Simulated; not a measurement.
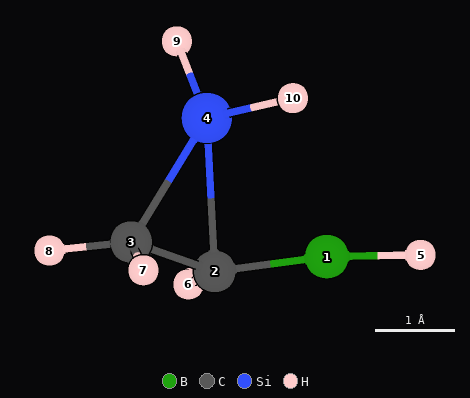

**Figure 1.** The input geometry (ball-and-stick view, seen at a tilt; atoms are numbered from 1 in the order of the input). Bond lengths as drawn: B–C 1.43 Å, B–H 1.20 Å, C–C 1.51 Å, C–H 1.10 to 1.12 Å, C–Si 1.88 to 2.04 Å and H–Si 1.48 to 1.49 Å.

**C$_{2}$H$_{6}$BSi (charge +1): geometry relaxation**

The run: geometry relaxation of C$_{2}$H$_{6}$BSi, charge +1. Method and program: RKS PBE0-D4/def2-TZVP.

Figures and captions count atoms from 1; the log counts them from 0 in places.

**The input**
```yaml
crystal:
  periodic: [false, false, false]
  atoms:
    - {symbol: B, position_ang: [-0.955621, 1.276807, 0.121260]}
    - {symbol: C, position_ang: [0.066144, 0.626786, -0.645505]}
    - {symbol: C, position_ang: [1.239418, -0.223210, -0.236181]}
    - {symbol: Si, position_ang: [-0.294256, -0.995687, 0.538726]}
    - {symbol: H, position_ang: [-1.825353, 1.926228, 0.622059]}
    - {symbol: H, position_ang: [-0.301980, 0.512590, -1.695464]}
    - {symbol: H, position_ang: [1.929975, 0.217733, 0.504837]}
    - {symbol: H, position_ang: [1.751611, -0.742579, -1.062389]}
    - {symbol: H, position_ang: [-1.103354, -2.070440, -0.089198]}
    - {symbol: H, position_ang: [-0.506585, -0.528230, 1.941857]}
basis:
  gaussian: {orbitals: def2-TZVP}
total_charge: 1
hamiltonian: {xc: pbe0, dispersion: d4}
relax: {f_tol: 0.005, max_steps: 200}
```

Launched with:
```bash
dft run in.yaml --threads 2 --pin off --events-out ev --progress --plain --max-ram 4352MiB
```

**Output**
```
Functional definition: PBE0
  name "PBE0"
  cite "Adamo & Barone, J. Chem. Phys. 110, 6158 (1999) doi:10.1063/1.478522"
  cite "Perdew, Burke & Ernzerhof, Phys. Rev. Lett. 77, 3865 (1996) doi:10.1103/PhysRevLett.77.3865"
  parent pbe
  parameter a = 0.25
  parameter kappa = 0.804
  parameter beta = 0.06672455060314922
  exchange = (1 - a)*pbe_x(kappa = kappa, mu = beta*pi^2/3) + a*exact_x
  correlation = pbe_c(beta = beta)
1061 factors; their error is unknown
mean field evaluation 1: about -10694.0867 eV, gradient 8.2e1 eV
mean field evaluation 2: about -10652.7123 eV, gradient 1.4e2 eV
mean field evaluation 4: about -10710.1955 eV, gradient 9.6e0 eV
mean field evaluation 8: about -10710.4847 eV, gradient 1.9e-1 eV
mean field evaluation 16: about -10710.5074 eV, gradient 2.3e-4 eV
mean field -10710.50737790 eV, -393.6038862951 hartree, gradient 3.0e-5 eV, S^2 0.000000; 0 other end points of the search recorded, 0 dependent functions left out
the calculation of the forces begins
reference -10710.50741253 eV, -393.6038875679 hartree; 18, 18 occupied and 148, 148 virtual orbitals, 1061 factors
relax step   1: F+E_penalty+E_count = -10710.64871085 eV  Δ(F+E_penalty+E_count) = +0.000e0 eV  max|allowed force component| = 5.391e-1 eV/Å  Δτ_max = 0.0000 Å  (29 SCF iters, accepted)
these checks for a lower state are left out or cut short: starts, cluster_reference, orbital_swaps, neighbouring_geometries, increment
1061 factors; their error is unknown
mean field -10710.54720743 eV, -393.6053500033 hartree, gradient 8.9e-6 eV, S^2 0.000000; 0 other end points of the search recorded, 0 dependent functions left out
the calculation of the forces begins
reference -10710.54724195 eV, -393.6053512720 hartree; 18, 18 occupied and 148, 148 virtual orbitals, 1061 factors
relax step   2: F+E_penalty+E_count = -10710.68829150 eV  Δ(F+E_penalty+E_count) = -3.958e-2 eV  max|allowed force component| = 2.448e-1 eV/Å  Δτ_max = 0.0296 Å  (32 SCF iters, accepted)
these checks for a lower state are left out or cut short: starts, cluster_reference, orbital_swaps, neighbouring_geometries, increment
1061 factors; their error is unknown
mean field evaluation 32: about -10710.5530 eV, gradient 8.3e-6 eV
mean field -10710.55298910 eV, -393.6055624757 hartree, gradient 8.3e-6 eV, S^2 0.000000; 0 other end points of the search recorded, 0 dependent functions left out
the calculation of the forces begins
reference -10710.55302357 eV, -393.6055637426 hartree; 18, 18 occupied and 148, 148 virtual orbitals, 1061 factors
relax step   3: F+E_penalty+E_count = -10710.69400965 eV  Δ(F+E_penalty+E_count) = -5.718e-3 eV  max|allowed force component| = 6.791e-2 eV/Å  Δτ_max = 0.0120 Å  (34 SCF iters, accepted)
these checks for a lower state are left out or cut short: starts, cluster_reference, orbital_swaps, neighbouring_geometries, increment
1061 factors; their error is unknown
mean field -10710.55329536 eV, -393.6055737307 hartree, gradient 8.3e-6 eV, S^2 0.000000; 0 other end points of the search recorded, 0 dependent functions left out
the calculation of the forces begins
reference -10710.55332984 eV, -393.6055749977 hartree; 18, 18 occupied and 148, 148 virtual orbitals, 1061 factors
relax step   4: F+E_penalty+E_count = -10710.69444907 eV  Δ(F+E_penalty+E_count) = -4.394e-4 eV  max|allowed force component| = 5.243e-2 eV/Å  Δτ_max = 0.0074 Å  (34 SCF iters, accepted)
these checks for a lower state are left out or cut short: starts, cluster_reference, orbital_swaps, neighbouring_geometries, increment
1061 factors; their error is unknown
mean field -10710.55332086 eV, -393.6055746679 hartree, gradient 8.1e-6 eV, S^2 0.000000; 0 other end points of the search recorded, 0 dependent functions left out
the calculation of the forces begins
reference -10710.55335537 eV, -393.6055759359 hartree; 18, 18 occupied and 148, 148 virtual orbitals, 1061 factors
relax step   5: F+E_penalty+E_count = -10710.69491648 eV  Δ(F+E_penalty+E_count) = -4.674e-4 eV  max|allowed force component| = 2.385e-2 eV/Å  Δτ_max = 0.0097 Å  (32 SCF iters, accepted)
these checks for a lower state are left out or cut short: starts, cluster_reference, orbital_swaps, neighbouring_geometries, increment
1061 factors; their error is unknown
mean field -10710.55308553 eV, -393.6055660194 hartree, gradient 8.1e-6 eV, S^2 0.000000; 0 other end points of the search recorded, 0 dependent functions left out
the calculation of the forces begins
reference -10710.55312005 eV, -393.6055672881 hartree; 18, 18 occupied and 148, 148 virtual orbitals, 1061 factors
relax step   6: F+E_penalty+E_count = -10710.69510068 eV  Δ(F+E_penalty+E_count) = -1.842e-4 eV  max|allowed force component| = 1.663e-2 eV/Å  Δτ_max = 0.0081 Å  (34 SCF iters, accepted)
these checks for a lower state are left out or cut short: starts, cluster_reference, orbital_swaps, neighbouring_geometries, increment
1061 factors; their error is unknown
mean field -10710.55303749 eV, -393.6055642542 hartree, gradient 8.2e-6 eV, S^2 0.000000; 0 other end points of the search recorded, 0 dependent functions left out
the calculation of the forces begins
reference -10710.55307202 eV, -393.6055655231 hartree; 18, 18 occupied and 148, 148 virtual orbitals, 1061 factors
relax step   7: F+E_penalty+E_count = -10710.69508188 eV  Δ(F+E_penalty+E_count) = +1.880e-5 eV  max|allowed force component| = 1.820e-2 eV/Å  Δτ_max = 0.0098 Å  (34 SCF iters, rejected (line search))
these checks for a lower state are left out or cut short: starts, cluster_reference, orbital_swaps, neighbouring_geometries, increment
1061 factors; their error is unknown
mean field evaluation 64: about -10710.5530 eV, gradient 1.3e-4 eV
mean field -10710.55301427 eV, -393.6055634007 hartree, gradient 8.1e-6 eV, S^2 0.000000; 0 other end points of the search recorded, 0 dependent functions left out
the calculation of the forces begins
reference -10710.55304880 eV, -393.6055646696 hartree; 18, 18 occupied and 148, 148 virtual orbitals, 1061 factors
relax step   8: F+E_penalty+E_count = -10710.69515661 eV  Δ(F+E_penalty+E_count) = -5.594e-5 eV  max|allowed force component| = 3.152e-3 eV/Å  Δτ_max = 0.0047 Å  (35 SCF iters, accepted)
```

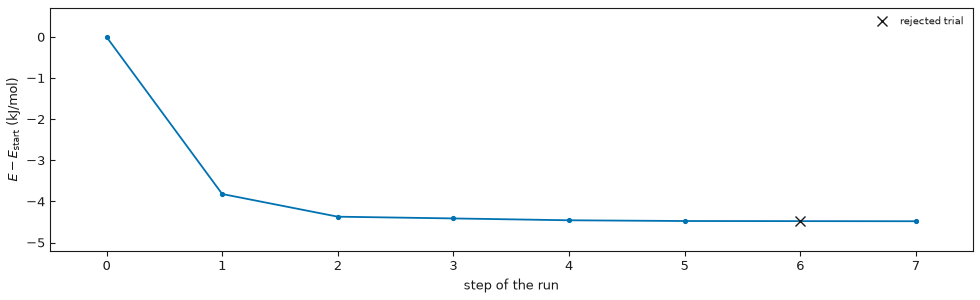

**Figure 2.** Progress of the relaxation, step by step (the first geometry is step 0 here and step 1 in the log).

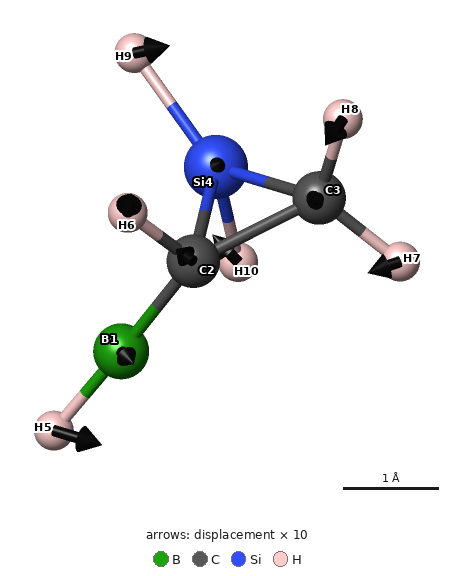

**Figure 3.** The starting structure with the displacements as black arrows, magnified 10 times (ball-and-stick view, seen at an oblique angle). The two geometries are laid on each other by the best rigid fit. After 7 geometry steps the energy has fallen by 4.48 kJ/mol. Largest force component: 0.54 eV/Å at the start, 0.0032 eV/Å at the end. The line search rejected the trial step at point 6 (counted from 0) and went back. H5 moves most after the best rigid fit: 0.057 Å. By element the largest moves are H 0.057 Å, C 0.028 Å, B 0.027 Å, Si 0.014 Å. Among the contacts that change: C3–Si4 1.884 → 1.852 Å, C2–Si4 2.041 → 2.015 Å, B1–H5 1.195 → 1.174 Å, C2–H6 1.118 → 1.099 Å. Among the angles that change: B1–C2–Si4 85.7° → 87.8°. (Atoms are counted from 1 in the order of the input.)

```
1061 factors; their error is unknown
mean field -10710.55301427 eV, -393.6055634007 hartree, gradient 8.1e-6 eV, S^2 0.000000; 1 other end points of the search recorded, 0 dependent functions left out
the calculation of the forces begins
reference -10710.55304880 eV, -393.6055646696 hartree; 18, 18 occupied and 148, 148 virtual orbitals, 1061 factors
Total energy: -10710.69519114 eV, -393.6107883045 hartree
Atom 0 at    -0.936875     1.295336     0.115202 Å, force     0.003152    -0.001236    -0.000109 eV/Å
Atom 1 at     0.043684     0.610733    -0.643522 Å, force    -0.001844     0.003057    -0.001881 eV/Å
Atom 2 at     1.222238    -0.223515    -0.222440 Å, force    -0.001121     0.000252     0.002229 eV/Å
Atom 3 at    -0.285474    -0.995704     0.527294 Å, force     0.000521    -0.001423    -0.002008 eV/Å
Atom 4 at    -1.770749     1.943370     0.627716 Å, force     0.000127     0.000515    -0.000236 eV/Å
Atom 5 at    -0.308542     0.481823    -1.676432 Å, force    -0.001105    -0.001054    -0.000191 eV/Å
Atom 6 at     1.899651     0.235063     0.492028 Å, force     0.000365     0.000817     0.000824 eV/Å
Atom 7 at     1.726474    -0.722336    -1.042075 Å, force    -0.000190    -0.000264     0.000214 eV/Å
Atom 8 at    -1.062952    -2.076238    -0.090883 Å, force    -0.000212    -0.000058     0.000241 eV/Å
Atom 9 at    -0.527456    -0.548533     1.913114 Å, force     0.000307    -0.000606     0.000915 eV/Å
Dipole moment:    -0.249956     0.129863     0.001344 e Å
```

**Trajectory as extended XYZ (Å, eV, eV/Å), 8 frames, from step=1 to step=8**
```
10
Properties=species:S:1:pos:R:3:forces:R:3 step=1 energy=-10710.64871
B    -0.9556    1.2768    0.1213    0.0992  -0.0192  -0.0655
C     0.0661    0.6268   -0.6455   -0.4618  -0.0087  -0.0643
C     1.2394   -0.2232   -0.2362    0.1268  -0.1140   0.1486
Si   -0.2943   -0.9957    0.5387    0.1465   0.2170  -0.1981
H    -1.8254    1.9262    0.6221    0.3980  -0.2882  -0.2311
H    -0.3020    0.5126   -1.6955    0.1888   0.0094   0.5391
H     1.9300    0.2177    0.5048   -0.3845  -0.2119  -0.4226
H     1.7516   -0.7426   -1.0624   -0.3225   0.3125   0.4336
H    -1.1034   -2.0704   -0.0892    0.1789   0.2120   0.1611
H    -0.5066   -0.5282    1.9419    0.0307  -0.1090  -0.3009
10
Properties=species:S:1:pos:R:3:forces:R:3 step=2 energy=-10710.68829
B    -0.9426    1.2771    0.1220    0.0319   0.0002  -0.0467
C     0.0638    0.6251   -0.6430   -0.2448  -0.0752   0.0142
C     1.2309   -0.2215   -0.2305   -0.0140  -0.0843   0.0900
Si   -0.2946   -0.9925    0.5301    0.1675   0.1784  -0.1243
H    -1.7965    1.9225    0.6168    0.1069  -0.0714  -0.0512
H    -0.3075    0.4961   -1.6763    0.0884   0.0250   0.1535
H     1.9121    0.2228    0.4972   -0.1058  -0.0713  -0.1170
H     1.7360   -0.7274   -1.0513   -0.0830   0.0770   0.1173
H    -1.0879   -2.0683   -0.0856    0.0455   0.0570   0.0332
H    -0.5137   -0.5338    1.9206    0.0075  -0.0354  -0.0690
10
Properties=species:S:1:pos:R:3:forces:R:3 step=3 energy=-10710.69401
B    -0.9435    1.2770    0.1196    0.0369   0.0217  -0.0245
C     0.0555    0.6187   -0.6407   -0.0679   0.0173   0.0223
C     1.2246   -0.2231   -0.2270   -0.0082  -0.0473   0.0342
Si   -0.2900   -0.9883    0.5272    0.0356   0.0140  -0.0354
H    -1.7871    1.9257    0.6135   -0.0160   0.0018   0.0183
H    -0.3031    0.4974   -1.6729    0.0064  -0.0125  -0.0101
H     1.9021    0.2217    0.4950    0.0214   0.0171   0.0089
H     1.7265   -0.7258   -1.0448    0.0094  -0.0035  -0.0215
H    -1.0767   -2.0641   -0.0859   -0.0040  -0.0134  -0.0006
H    -0.5083   -0.5391    1.9159   -0.0136   0.0047   0.0084
10
Properties=species:S:1:pos:R:3:forces:R:3 step=4 energy=-10710.69445
B    -0.9411    1.2802    0.1205    0.0094   0.0298  -0.0176
C     0.0537    0.6169   -0.6401   -0.0524   0.0152  -0.0065
C     1.2244   -0.2240   -0.2261    0.0195  -0.0251   0.0282
Si   -0.2893   -0.9890    0.5257    0.0175  -0.0108  -0.0033
H    -1.7839    1.9289    0.6167   -0.0054  -0.0040   0.0138
H    -0.3051    0.4936   -1.6719    0.0084  -0.0017  -0.0091
H     1.9025    0.2243    0.4940    0.0091   0.0041  -0.0009
H     1.7266   -0.7248   -1.0454    0.0028  -0.0027  -0.0083
H    -1.0728   -2.0681   -0.0864   -0.0030  -0.0046  -0.0014
H    -0.5150   -0.5380    1.9131   -0.0058  -0.0004   0.0050
10
Properties=species:S:1:pos:R:3:forces:R:3 step=5 energy=-10710.69492
B    -0.9385    1.2878    0.1194   -0.0094   0.0216  -0.0094
C     0.0488    0.6140   -0.6405   -0.0134   0.0056  -0.0186
C     1.2236   -0.2251   -0.2240    0.0202   0.0070   0.0077
Si   -0.2876   -0.9921    0.5251   -0.0008  -0.0212   0.0238
H    -1.7789    1.9358    0.6214    0.0051  -0.0067   0.0076
H    -0.3061    0.4905   -1.6736    0.0052   0.0002  -0.0010
H     1.9028    0.2291    0.4921   -0.0042  -0.0067  -0.0039
H     1.7261   -0.7238   -1.0448   -0.0033  -0.0010   0.0017
H    -1.0672   -2.0750   -0.0864    0.0002   0.0043  -0.0040
H    -0.5229   -0.5411    1.9114    0.0003  -0.0030  -0.0037
10
Properties=species:S:1:pos:R:3:forces:R:3 step=6 energy=-10710.69510
B    -0.9372    1.2935    0.1171   -0.0047   0.0048  -0.0041
C     0.0451    0.6118   -0.6419    0.0021  -0.0011  -0.0066
C     1.2229   -0.2247   -0.2225    0.0054   0.0102  -0.0061
Si   -0.2856   -0.9952    0.5262   -0.0066  -0.0056   0.0166
H    -1.7742    1.9411    0.6254    0.0043  -0.0026   0.0031
H    -0.3075    0.4861   -1.6752    0.0026  -0.0009   0.0001
H     1.9019    0.2326    0.4915   -0.0045  -0.0026  -0.0009
H     1.7256   -0.7230   -1.0435   -0.0008  -0.0006   0.0029
H    -1.0635   -2.0776   -0.0886    0.0006   0.0031  -0.0026
H    -0.5274   -0.5447    1.9114    0.0015  -0.0046  -0.0027
10
Properties=species:S:1:pos:R:3:forces:R:3 step=7 energy=-10710.69508 accepted=F
B    -0.9360    1.2958    0.1138   -0.0181   0.0064   0.0082
C     0.0440    0.6112   -0.6450    0.0078   0.0072   0.0036
C     1.2219   -0.2225   -0.2221    0.0063  -0.0115  -0.0081
Si   -0.2871   -0.9936    0.5266    0.0056  -0.0182   0.0046
H    -1.7709    1.9418    0.6271    0.0027   0.0055  -0.0006
H    -0.3086    0.4811   -1.6775   -0.0021  -0.0037  -0.0040
H     1.8987    0.2362    0.4929   -0.0015  -0.0002   0.0004
H     1.7266   -0.7227   -1.0405    0.0026   0.0030  -0.0014
H    -1.0652   -2.0743   -0.0905    0.0022   0.0015  -0.0033
H    -0.5235   -0.5529    1.9151   -0.0057   0.0100   0.0006
10
Properties=species:S:1:pos:R:3:forces:R:3 step=8 energy=-10710.69516
B    -0.9369    1.2953    0.1152    0.0032  -0.0012  -0.0001
C     0.0437    0.6107   -0.6435   -0.0018   0.0031  -0.0019
C     1.2222   -0.2235   -0.2224   -0.0011   0.0003   0.0022
Si   -0.2855   -0.9957    0.5273    0.0005  -0.0014  -0.0020
H    -1.7707    1.9434    0.6277    0.0001   0.0005  -0.0002
H    -0.3085    0.4818   -1.6764   -0.0011  -0.0011  -0.0002
H     1.8997    0.2351    0.4920    0.0004   0.0008   0.0008
H     1.7265   -0.7223   -1.0421   -0.0002  -0.0003   0.0002
H    -1.0630   -2.0762   -0.0909   -0.0002  -0.0001   0.0002
H    -0.5275   -0.5485    1.9131    0.0003  -0.0006   0.0009
```

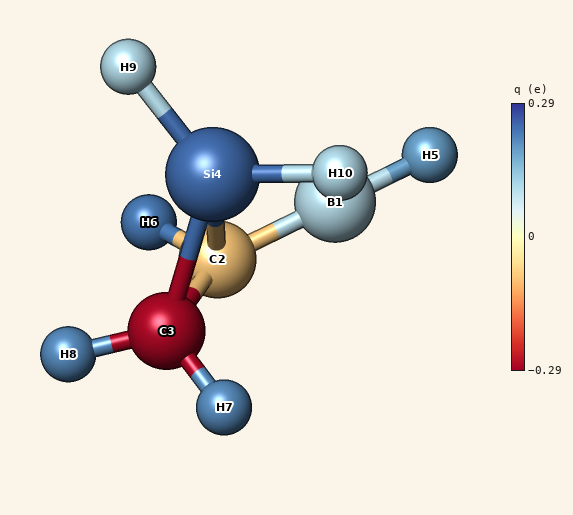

**Figure 4.** Mulliken charges, as the colour of each atom (ball-and-stick view, seen at an oblique angle; atoms are numbered from 1 in the order of the input). By element: B +0.10, C −0.28 to −0.08, Si +0.24 and H +0.10 to +0.22 e.

**Key numbers**

| quantity | value |
| --- | --- |
| outcome | converged |
| total energy | −10710.6952 eV |
| mean-field energy | −10710.5530 eV |
| dispersion energy | −0.1421 eV |
| SCF solution under orbital rotations | stable |
| largest force (length of the vector) at the end | 0.004 eV/Å |
| hardware | 2 threads of Arm Neoverse N1, 23 GiB of memory available, shared host |
| wall time | 55 s (CPU time 1.8 min) |
| peak memory | 0.36 GiB |
